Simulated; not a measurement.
# MnSe: electron bands by spin

MnSe (space group Fm3̄m, No. 225), a = 5.440 Å. Computed with LDA (a plane-wave cutoff of 420 eV and 10 × 10 × 10 k-points). The cell of 2 atoms carries a moment of 4.64 μB. Zero is the Fermi level, the same for both spins.

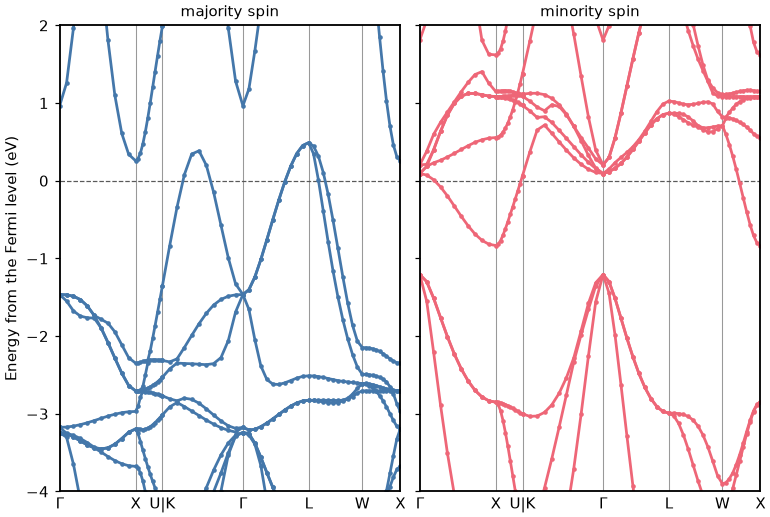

Two majority bands cross the Fermi level. One minority band crosses the Fermi level. The bands are those of this one magnetic state; whether another order of the moments lies lower isn't tested here. Spin–orbit coupling isn't included.

Cost of the run (SCF, bands and DOS, LDA, spin-polarised, MnSe, 2 atoms, k-mesh 10×10×10, cutoff 420 eV, dense mesh 12×12×12): 3.7 s of wall time on 4 threads of Intel Xeon Platinum 8375C at 2.90GHz (Ice Lake), shared host.
